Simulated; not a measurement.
# How fast states decay through Ga2S3

Wanted: the complex bands of Ga2S3 across its gap.

Calculated with an electronic-structure code; PBE DFT, plane waves, PAW files, in the first sound run; inputs show where later runs differ.

## 1. The structure

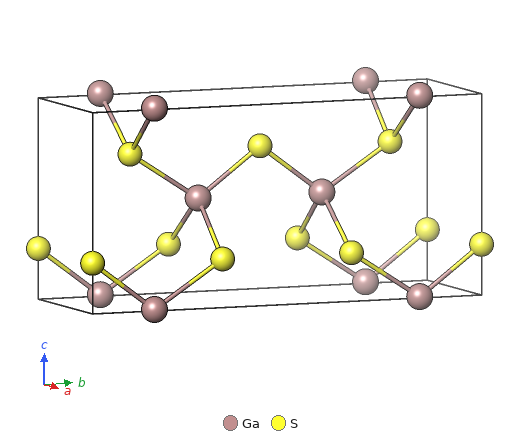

The cell as given, slightly off an axis (gallium pink, sulfur yellow). This picture shows the conventional cell, with its axes. Some periodic images of atoms are drawn too.

Structure file:

```cif
data_structure
_symmetry_space_group_name_H-M 'Imm2'
_symmetry_Int_Tables_number 44
_cell_length_a 3.6727
_cell_length_b 11.1412
_cell_length_c 5.3461
_cell_angle_alpha 90.000
_cell_angle_beta 90.000
_cell_angle_gamma 90.000
_cell_volume 218.75
loop_
_atom_site_label
_atom_site_type_symbol
_atom_site_symmetry_multiplicity
_atom_site_Wyckoff_symbol
_atom_site_fract_x
_atom_site_fract_y
_atom_site_fract_z
_atom_site_occupancy
Ga1 Ga 4 d 0.00000 0.15906 0.00737 1
S1 S 4 d 0.50000 0.16575 0.74172 1
S2 S 2 a 0.00000 0.00000 0.25182 1
```

## 2. The bulk crystal and its band edges

The energy window and the wavevectors of the next steps follow from the band edges, so these are searched first, off the mesh as well.

Contents of input.yaml:

```yaml
crystal:
  lattice:
    - [-1.83633776, 5.57061928, 2.67305246]
    - [1.83633776, -5.57061928, 2.67305246]
    - [1.83633776, 5.57061928, -2.67305246]
  atoms:
    - { symbol: Ga, position: [0.16642079, 0.00736566, 0.15905513] }
    - { symbol: Ga, position: [0.84831053, 0.00736566, 0.84094487] }
    - { symbol: S, position: [0.90747666, 0.24172383, 0.66575283] }
    - { symbol: S, position: [0.575971, 0.24172383, 0.33424717] }
    - { symbol: S, position: [0.25182003, 0.25182003, 0.0] }
kpoints:
  mp_grid: { grid: [7, 7, 7] }
  band_path: { path: [VBM, CBM], npoints: 30 }
scf:
  occupations: { method: fixed }
hamiltonian:
  xc: pbe
output:
  eigenvalues: true
```

Run with:

```
$ dft run input.yaml --threads 2 --pin off --max-ram 4096MiB --backend cpu --events-out ev --progress --plain --runs-dir out
```

Numbers of over 12 decimals in the logs are rounded to 6 here.

Output:

```text
basis.fft_grid_basis auto: the FFT boxes are laid along the combinations [[1, 1, 0], [0, 1, 1], [0, 0, 1]] of the cell's own vectors, 5.346, 3.673 and 6.446 Å long. The dense box has 36×25×45 points. Along the cell's own vectors, as sized, it would have 45×45×45, 2.25 times as many. Of the 4 symmetry operations that the crystal satisfies within crystal.symmetry.tolerance (time reversal apart; of a slab, those that ke [...]
Engine: dft, x86_64-unknown-linux-gnu
Pseudopotentials: kind: paw
Pseudopotential: Ga, paw, valence charge 13, recommended cutoff 420 eV (normal), Ga.paw
Pseudopotential: S, paw, valence charge 6, recommended cutoff 420 eV (normal), S.paw
Functional definition: PBE
  parameter kappa = 0.804
  parameter beta = 0.066725
  exchange = pbe_x(kappa = kappa, mu = beta*pi^2/3)
  correlation = pbe_c(beta = beta)
Crystal: 5 atoms, lattice volume = 109.376 Å³
Basis set: ecut = 420 eV, 2133 PW (Γ), FFT grids on a1+a2, a2+a3, a3
Bands: 27, of which v1, the nominal top of the filled ones, is band 22 counted from 1 (21 counted from 0)
Symmetry: 4 space group operations
Space group: Imm2 (ITA 44), of the structure as read, at distance tolerance 4.8e-5 Å
k-points: 64 of 343 (time reversal used)
Non-local potential: Ga, projectors of the file, l = 0: 2, l = 1: 2, l = 2: 3, l = 3: 1
Non-local potential: S, projectors of the file, l = 0: 2, l = 1: 2, l = 2: 2
PAW form: soft (Blöchl's): semilocal exchange-correlation on the pseudo side does not see the compensation charge
PAW one-centre angular grid: Ga, 590 points (default); XC on 64 Gauss nodes
PAW one-centre angular grid: S, 110 points (default); XC on 64 Gauss nodes
Initial density: superposition of atomic densities (neutral atoms: chi_scale 0, normalization atom), corrected by the library's trained network
Initial wavefunctions: pseudopotential atomic-orbital guess
Functional: x = pbe(κ = 0.804, μ = 0.219515), c = pbe(β = 0.066725)
SCF iter   1: F=—  HF=-10275.525473 eV  |F-HF|=—  |Δ(HF+E_count)|=         —  Δρ=1.02e-3  dr2=1.36e-3  ethr=1.77e-3  ⟨swp⟩=4.9  Hψ=6434  notcnv=0  defer=188
preconditioner: auto → Resta (q_TF=auto, 2.344 Å⁻¹)  ε∞=3.9  [insulator: Δε(μ)=1.504 eV  Ē_g=13.850 eV  n_scr=20 (ndim 8)  ℏωp=23.6 eV  f_vac=0.018  ε∞_Penn≈3.9]
SCF iter   2: F=—  HF=-10275.525880 eV  |F-HF|=—  |Δ(HF+E_count)|=   4.06e-4  Δρ=5.18e-4  dr2=2.47e-4  ethr=3.08e-6  ⟨swp⟩=2.1  Hψ=3780  notcnv=0  defer=192
SCF iter   3: F=—  HF=-10275.526051 eV  |F-HF|=—  |Δ(HF+E_count)|=   1.72e-4  Δρ=1.40e-4  dr2=1.73e-5  ethr=5.62e-7  ⟨swp⟩=2.1  Hψ=2438  notcnv=0  defer=192
SCF iter   4: F=—  HF=-10275.526073 eV  |F-HF|=—  |Δ(HF+E_count)|=   2.17e-5  Δρ=5.04e-5  dr2=3.11e-6  ethr=3.93e-8  ⟨swp⟩=2.0  Hψ=3055  notcnv=0  defer=76
SCF iter   5: F=—  HF=-10275.526075 eV  |F-HF|=—  |Δ(HF+E_count)|=   2.27e-6  Δρ=2.80e-5  dr2=6.69e-7  ethr=7.07e-9  ⟨swp⟩=2.0  Hψ=3072  notcnv=0  defer=77
SCF iter   6: F=-10275.526075 eV  HF=-10275.526075 eV  |F-HF|=1.15e-7  |Δ(HF+E_count)|=   2.44e-7  Δρ=8.04e-6  dr2=6.68e-8  ethr=2.27e-10  ⟨swp⟩=6.1  Hψ=7795  notcnv=0
SCF 1 converged in 6 iterations: F = -10275.526075 eV  dr2 = 6.68e-8
  greatest PAW one-centre occupation: 0.995 electrons in one spin orbital (limit 2), on the Ga atom at site 0 (counted from 0), in its partial waves of l = 2
NSCF: frozen V_eff on 46 k-points
NSCF: frozen V_eff on 46 k-points
[...]
SCF converged after 6 iterations
Free energy (F): -10275.526075 eV
Harris-Foulkes:  -10275.526075 eV  (|F-HF|=1.15e-7)
Internal energy: -10275.526075 eV  (E = F + TS)
E sigma→0 (E₀):  -10275.526075 eV
Fermi energy:    5.736484 eV
--- Per-component energies (eV) ---
  E_band       = -186.680569
  E_kinetic    = 551.284481
  E_local      = -5080.144618  (includes V_loc(G=0)·N_el)
  E_nonlocal   = 939.629888
  E_hartree    = 2312.444679
  E_xc         = -428.108090
  E_vxc        = -376.568172  (∫ρ·V_xc dr)
  E_paw        = -5783.664254  (= ΣΔE_a)
  E_vpaw       = -845.771992  (= ΣTr[D̂ρ^β])
  E_aug_tail   = -0.000243  (compensation charges beyond the density's cutoff)
  E_ewald      = -2786.967918
  E_smearing   = -0.000000  (= −TS)
  E_closure    = 0.000000  (closes the sum)
  Σ components = -10275.526075   (vs F -10275.526075, Δ=0.00e0)
--- Band table (eV; the first three rows and the last of 64) ---
  k-point 0: bands = [... 18 lower, 3.5346, 4.6512, 4.7306, 5.6161, 7.2299, 8.3603, 9.8995, 10.8935, ... 1 higher]
  k-point 1: bands = [... 18 lower, 2.9647, 4.4351, 4.5092, 5.0794, 8.0354, 9.3062, 10.2466, 10.6223, ... 1 higher]
  k-point 2: bands = [... 18 lower, 2.9030, 3.7272, 4.0255, 4.4638, 8.6363, 9.3002, 9.6438, 10.0421, ... 1 higher]
  k-point 63: bands = [... 18 lower, 3.1002, 3.5674, 3.7851, 5.3172, 8.3300, 8.5419, 9.0105, 9.6571, ... 1 higher]
```

The job ended after 29 s (2 threads of Intel Xeon Platinum 8488C (Sapphire Rapids), shared host; peak memory 0.46 GiB).

Numbers from this step:

- free energy: -10275.5261 eV
- Fermi energy: 5.736 eV
- gap on the k-mesh: 1.493 eV
- gap on path: 1.487 eV, by band count; negative where bands overlap
- direct gap on path: 1.614 eV
- edge places on path: 0, 2.151 1/A along the path

The electronic bands at the labelled points (eV, zero at the Fermi level (highest filled level under fixed occupations); v1 is the highest filled band, c1 the lowest empty one):

| point | v4 | v3 | v2 | v1 | c1 | c2 | c3 | c4 |
| --- | --- | --- | --- | --- | --- | --- | --- | --- |
| VBM | -2.18 | -2.00 | -1.95 | 0.01 | 2.22 | 2.42 | 2.50 | 4.88 |
| CBM | -2.20 | -1.09 | -1.01 | -0.12 | 1.49 | 2.62 | 4.16 | 5.16 |

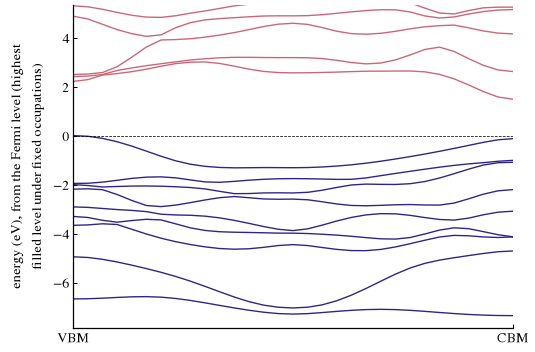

Electronic bands along the path; lines of filled and empty bands in two colours.

The searched edges give 1.49 eV, against 1.49 eV on the mesh.

## 3. Complex bands

This step: PBE DFT, plane waves, PAW files; complex bands by layer matching along the plane's normal.

The same crystal is laid in a cell whose first two vectors span the (010) plane (indices of the standard conventional cell, whose axes can be ordered otherwise than in the bulk input). At fixed energy and wavevector in the plane the solver finds all kz, real and complex. A few wavevectors are listed, (0, 0) and (0.5, 0) in units of the plane's reciprocal vectors; the slowest state needn't be among them.

Contents of input.yaml:

```yaml
crystal:
  lattice:
    - [5.34610492, 0.0, 0.0]
    - [0.0, 3.67267552, 0.0]
    - [2.67305246, 1.83633776, 5.57061928]
  atoms:
    - { symbol: Ga, position: [0.83357921, 0.84094487, 0.31811026] }
    - { symbol: Ga, position: [0.15168947, 0.15905513, 0.68188974] }
    - { symbol: S, position: [0.09252334, 0.33424717, 0.33150566] }
    - { symbol: S, position: [0.424029, 0.66575283, 0.66849434] }
    - { symbol: S, position: [0.74817997, 0.0, 0.0] }
kpoints:
  mp_grid: { grid: [7, 7, 7] }
scf:
  occupations: { method: fixed }
hamiltonian:
  xc: pbe
output:
  eigenvalues: true
  transmission:
    leads: [[0, 0]]
    kpoints: [[0.0, 0.0], [0.5, 0.0]]
    e_range: [-1.0, 2.49]
    de: 0.06
```

Output:

```text
[...]
Crystal: 5 atoms, lattice volume = 109.376 Å³
Basis set: ecut = 420 eV, 2133 PW (Γ)
Bands: 27, of which v1, the nominal top of the filled ones, is band 22 counted from 1 (21 counted from 0)
Symmetry: 4 space group operations
[...]
k-points: 64 of 343 (time reversal used)
[...]
SCF iter   1: F=—  HF=-10275.525466 eV  |F-HF|=—  |Δ(HF+E_count)|=         —  Δρ=1.02e-3  dr2=1.36e-3  ethr=1.77e-3  ⟨swp⟩=4.9  Hψ=6436  notcnv=0  defer=188
[...]
SCF iter   6: F=-10275.526075 eV  HF=-10275.526075 eV  |F-HF|=1.17e-7  |Δ(HF+E_count)|=   2.13e-7  Δρ=8.12e-6  dr2=6.79e-8  ethr=2.27e-10  ⟨swp⟩=6.1  Hψ=7813  notcnv=0
SCF 1 converged in 6 iterations: F = -10275.526075 eV  dr2 = 6.79e-8
[...]
transmission: 7 of 14 steps passed
transmission: 14 of 14 steps passed
SCF converged after 6 iterations
Free energy (F): -10275.526075 eV
[...]
Internal energy: -10275.526075 eV  (E = F + TS)
E sigma→0 (E₀):  -10275.526075 eV
Fermi energy:    5.736486 eV
[...]
--- Band table (eV; the first three rows and the last of 64) ---
  k-point 0: bands = [... 18 lower, 3.5346, 4.6512, 4.7306, 5.6161, 7.2299, 8.3603, 9.8995, 10.8935, ... 1 higher]
  k-point 1: bands = [... 18 lower, 3.5915, 4.2577, 4.6165, 5.6386, 7.4749, 8.2924, 9.8608, 10.7256, ... 1 higher]
  k-point 2: bands = [... 18 lower, 3.5368, 3.7016, 4.2940, 5.6916, 7.8202, 8.1688, 9.1057, 10.7270, ... 1 higher]
  k-point 63: bands = [... 18 lower, 2.4662, 3.8138, 4.1707, 4.5158, 7.9986, 8.7289, 10.0421, 10.9289, ... 1 higher]
--- Transmission ---
  basis      : 169 plane waves across, 7 finite elements along
  points     : 2, as listed
  energies   : 59 from -1.000000 to 2.480000 eV about the Fermi level, 0.060000 eV apart; the leads are filled to 0.746708 eV, and channels, transmission and decay are at 0.740000 eV
  crystal 0  : S3Ga2, at the sites [0, 0], period 5.5706 Å: whole cells are its period
    offset         : up to 0.0000 Å between an atom of the period and one for which it stands
    channels       : 0.000000e0 a spin
    conductance    : none, the energies end too early or step too widely for 300 K: set another output.transmission.e_range or a lower de, or, where they end at an eighth of basis.ecutwfc, a higher one
    slowest decay  : 0.1853 /Å at (0.0000, 0.0000)
```

Elapsed: 39 s, on 2 threads; peak memory 0.57 GiB; 39 s of CPU time.

Numbers from this step:

* level to which the leads are filled: 0.7467 eV from the Fermi level
* decay constant at the filling level, zone centre: 0.1853 Å⁻¹
* decay constant at the filling level, slowest listed point: 0.1853 Å⁻¹

K parallel (0, 0); values up to 1.5 1/Å, a degenerate pair printed once or twice; energies at which all values exceed this have no row. Table of Im kz of the slowest decaying states by energy, zero at the highest filled level on the SCF mesh:

| energy (eV) | decay 1 (Å⁻¹) | decay 2 (Å⁻¹) | decay 3 (Å⁻¹) | decay 4 (Å⁻¹) |
| --- | --- | --- | --- | --- |
| -1.000 | 0.0377 | 0.0653 | 0.275 | 0.653 |
| -0.520 | 0.158 | 0.286 | 0.326 | 0.540 |
| 0.020 | 0.110 | 0.191 | 0.286 | 0.493 |
| 0.500 | 0.194 | 0.275 | 0.465 | 0.701 |
| 0.980 | 0.168 | 0.255 | 0.543 | 0.680 |
| 1.520 | 0.218 | 0.582 | 0.635 | 0.679 |
| 2.000 | 0.159 | 0.535 | 0.596 | 0.604 |

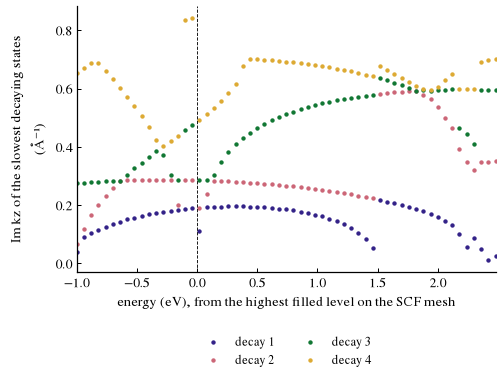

Im kz of the slowest decaying states against energy.

K parallel (0.5, 0); values up to 1.5 1/Å, a degenerate pair printed once or twice; energies at which all values exceed this have no row. Im kz of the slowest decaying states against energy, zero at the highest filled level on the SCF mesh:

| energy (eV) | decay 1 (Å⁻¹) | decay 2 (Å⁻¹) | decay 3 (Å⁻¹) | decay 4 (Å⁻¹) |
| --- | --- | --- | --- | --- |
| -1.0000 | 0.321 | 0.386 | 0.635 | 1.35 |
| -0.7600 | 0.327 | 0.418 | 0.608 | 1.32 |
| -0.5200 | 0.331 | 0.437 | 0.556 | 1.30 |
| -0.2200 | 0.272 | 0.332 | 0.448 | 1.26 |
| 0.0200 | 0.332 | 0.450 | 0.542 | 1.24 |
| 0.2600 | 0.329 | 0.446 | 0.598 | 1.21 |
| 0.5000 | 0.325 | 0.437 | 0.627 | 1.18 |
| 0.7400 | 0.319 | 0.423 | 0.645 | 1.15 |
| 0.9800 | 0.311 | 0.402 | 0.655 | 1.11 |
| 1.2200 | 0.302 | 0.373 | 0.661 | 1.08 |
| 1.5200 | 0.289 | 0.318 | 0.318 | 0.663 |
| 1.7600 | 0.241 | 0.279 | 0.661 | 1.00 |
| 2.0000 | 0.278 | 0.656 | 0.963 | - |
| 2.2400 | 0.0874 | 0.293 | 0.649 | 0.921 |

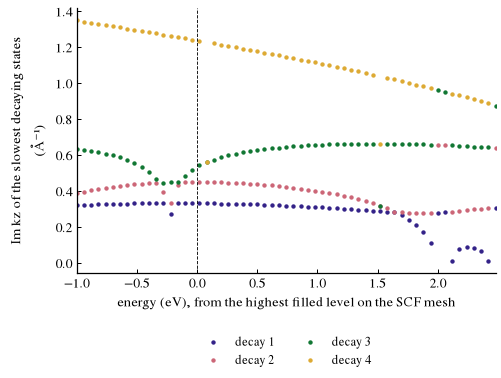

Im kz of the slowest decaying states, plotted against energy.

At the listed wavevectors the last open channel is at -0.04 eV and the next at +1.52 eV on the grid. At +0.74 eV, the grid energy nearest the filling level (the middle of the gap on the SCF mesh), the slowest state at the listed wavevectors decays with κ = 0.185 Å⁻¹, its amplitude falling by e over 5.4 Å. Through 1 nm of this crystal that state's transmission falls by exp(−2 × 0.185 Å⁻¹ × 10 Å) = 0.025.

## 4. Decay over the two-dimensional zone

The listed points could miss the slowest state, so one energy near mid-gap is solved on a mesh of 8×12.

input.yaml: that of step 3 with these lines changed.

```diff
@@ -19,6 +19,2 @@
   eigenvalues: true
-  transmission:
-    leads: [[0, 0]]
-    kpoints: [[0.0, 0.0], [0.5, 0.0]]
-    e_range: [-1.0, 2.49]
-    de: 0.06
+  transmission: { leads: [[0, 0]], kmesh: [8, 12], e_range: [0.74, 0.75], de: 0.05 }
```

Output:

```text
[...]
Crystal: 5 atoms, lattice volume = 109.376 Å³
Basis set: ecut = 420 eV, 2133 PW (Γ)
Bands: 27, of which v1, the nominal top of the filled ones, is band 22 counted from 1 (21 counted from 0)
Symmetry: 4 space group operations
[...]
k-points: 64 of 343 (time reversal used)
[...]
SCF iter   1: F=—  HF=-10275.525466 eV  |F-HF|=—  |Δ(HF+E_count)|=         —  Δρ=1.02e-3  dr2=1.36e-3  ethr=1.77e-3  ⟨swp⟩=4.9  Hψ=6436  notcnv=0  defer=188
[...]
SCF iter   6: F=-10275.526075 eV  HF=-10275.526075 eV  |F-HF|=1.17e-7  |Δ(HF+E_count)|=   2.13e-7  Δρ=8.12e-6  dr2=6.79e-8  ethr=2.27e-10  ⟨swp⟩=6.1  Hψ=7813  notcnv=0
SCF 1 converged in 6 iterations: F = -10275.526075 eV  dr2 = 6.79e-8
[...]
transmission: 28 of 245 steps passed
transmission: 56 of 245 steps passed
[...]
transmission: 245 of 245 steps passed
SCF converged after 6 iterations
Free energy (F): -10275.526075 eV
[...]
Internal energy: -10275.526075 eV  (E = F + TS)
E sigma→0 (E₀):  -10275.526075 eV
Fermi energy:    5.736486 eV
[...]
--- Band table (eV; the first three rows and the last of 64) ---
  k-point 0: bands = [... 18 lower, 3.5346, 4.6512, 4.7306, 5.6161, 7.2299, 8.3603, 9.8995, 10.8935, ... 1 higher]
  k-point 1: bands = [... 18 lower, 3.5915, 4.2577, 4.6165, 5.6386, 7.4749, 8.2924, 9.8608, 10.7256, ... 1 higher]
  k-point 2: bands = [... 18 lower, 3.5368, 3.7016, 4.2940, 5.6916, 7.8202, 8.1688, 9.1057, 10.7270, ... 1 higher]
  k-point 63: bands = [... 18 lower, 2.4662, 3.8138, 4.1707, 4.5158, 7.9986, 8.7289, 10.0421, 10.9289, ... 1 higher]
--- Transmission ---
  basis      : 169 plane waves across, 7 finite elements along
  points     : 35, standing for a mesh of 8 x 12
  energies   : 1 from 0.740000 to 0.740000 eV about the Fermi level; the leads are filled to 0.746708 eV, and channels, transmission and decay are at 0.740000 eV
  crystal 0  : S3Ga2, at the sites [0, 0], period 5.5706 Å: whole cells are its period
[...]
channels       : 0.000000e0 a spin
    conductance    : none, crystal 0 has no channel at the energies, or these end too early or step too widely for 300 K: set another output.transmission.e_range or a lower de, or, where they end at an eighth of basis.ecutwfc, a higher one
    slowest decay  : 0.1853 /Å at (0.0000, 0.0000)
```

Run time: 44 s. Hardware: 2 threads; peak memory 0.62 GiB; 46 s of CPU time.

This step gave:

```
least decay constant on the mesh : 0.1853 Å⁻¹
```

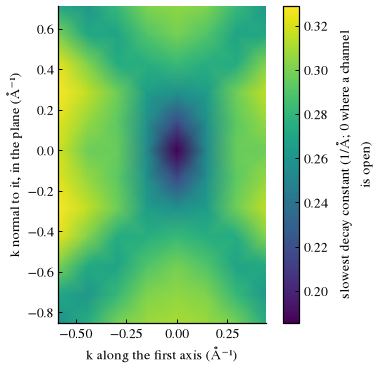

Slowest decay constant (1/Å; 0 where a channel is open) over k1 and k2. At 0.7400 eV from the Fermi level.

The least value on the mesh is 0.185 Å⁻¹ at +0.74 eV. At that energy the listed points give about 0.185 Å⁻¹ by interpolation, so the mesh holds no clearly slower state.

## 5. Band edges under strain, strain -0.01

This step: PBE DFT, plane waves, PAW files.

The edges again under strain -0.01, with the ions at fixed fractions.

input.yaml: that of step 4 with these lines changed.

```diff
@@ -4,3 +4,3 @@
     - [0.0, 3.67267552, 0.0]
-    - [2.67305246, 1.83633776, 5.57061928]
+    - [2.67305246, 1.83633776, 5.5149130872]
   atoms:
@@ -13,2 +13,3 @@
   mp_grid: { grid: [7, 7, 7] }
+  band_path: { path: [VBM, CBM], npoints: 30 }
 scf:
@@ -19,2 +20 @@
   eigenvalues: true
-  transmission: { leads: [[0, 0]], kmesh: [8, 12], e_range: [0.74, 0.75], de: 0.05 }
```

Output:

```text
[...]
Crystal: 5 atoms, lattice volume = 108.283 Å³
Basis set: ecut = 420 eV, 2117 PW (Γ)
Bands: 27, of which v1, the nominal top of the filled ones, is band 22 counted from 1 (21 counted from 0)
Symmetry: 4 space group operations
[...]
k-points: 64 of 343 (time reversal used)
[...]
SCF iter   1: F=—  HF=-10275.501377 eV  |F-HF|=—  |Δ(HF+E_count)|=         —  Δρ=1.01e-3  dr2=1.22e-3  ethr=1.77e-3  ⟨swp⟩=4.9  Hψ=6434  notcnv=0  defer=187
[...]
SCF iter   6: F=-10275.501961 eV  HF=-10275.501960 eV  |F-HF|=1.04e-7  |Δ(HF+E_count)|=   3.77e-7  Δρ=7.66e-6  dr2=6.46e-8  ethr=2.27e-10  ⟨swp⟩=6.2  Hψ=7885  notcnv=0
SCF 1 converged in 6 iterations: F = -10275.501961 eV  dr2 = 6.46e-8
[...]
NSCF: frozen V_eff on 46 k-points
[...]
SCF converged after 6 iterations
Free energy (F): -10275.501961 eV
[...]
Internal energy: -10275.501961 eV  (E = F + TS)
E sigma→0 (E₀):  -10275.501961 eV
Fermi energy:    5.811146 eV
[...]
--- Band table (eV; the first three rows and the last of 64) ---
  k-point 0: bands = [... 18 lower, 3.6404, 4.7996, 4.8336, 5.6809, 7.3834, 8.4708, 10.0509, 10.9668, ... 1 higher]
  k-point 1: bands = [... 18 lower, 3.7019, 4.3926, 4.7207, 5.7052, 7.6219, 8.3990, 10.0621, 10.9162, ... 1 higher]
  k-point 2: bands = [... 18 lower, 3.6420, 3.8198, 4.4005, 5.7624, 7.9452, 8.2756, 9.3285, 10.8009, ... 1 higher]
  k-point 63: bands = [... 18 lower, 2.5736, 3.8911, 4.3215, 4.6109, 8.1764, 8.8439, 10.1406, 11.0995, ... 1 higher]
```

Wall time 25 s (2 threads); peak memory 0.44 GiB.

This step gave:

```yaml
free_energy: -10275.5020 eV
fermi_energy: 5.811 eV
gap_on_the_k_mesh: 1.572 eV
gap_on_path: 1.565 eV, by band count; negative where bands overlap
direct_gap_on_path: 1.703 eV
edge_places_on_path: 0, 0.5697 1/A along the path
```

Electronic bands along the path, in eV, zero at the Fermi level (highest filled level under fixed occupations); v1 is the highest filled band, c1 the lowest empty one:

| point | v4 | v3 | v2 | v1 | c1 | c2 | c3 | c4 |
| --- | --- | --- | --- | --- | --- | --- | --- | --- |
| VBM | -2.19 | -1.93 | -1.90 | 0.01 | 2.23 | 2.46 | 2.64 | 4.88 |
| CBM | -2.17 | -1.01 | -0.98 | -0.13 | 1.57 | 2.66 | 4.24 | 5.16 |

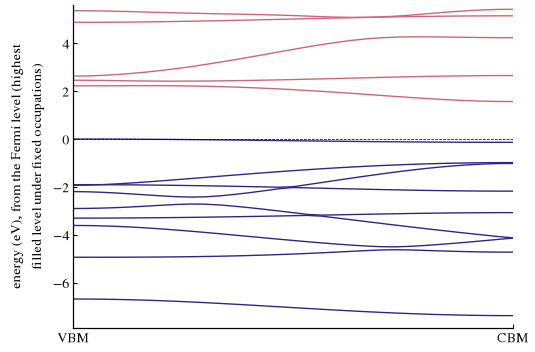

Electronic bands along the path; lines of filled and empty bands in two colours.

The searched edges give 1.56 eV, against 1.57 eV on the mesh.

[end of part 1 of 2]

[Logs are printed without paths, hosts, clocks, repeated set-up lines and the standing remarks that a program may print on its own settings, such as how far it seeks lower states.]

[Hosts, paths, dates, database ids (printed as entryN), source tags and the programs' standing remarks are cut or masked in the printed files.]
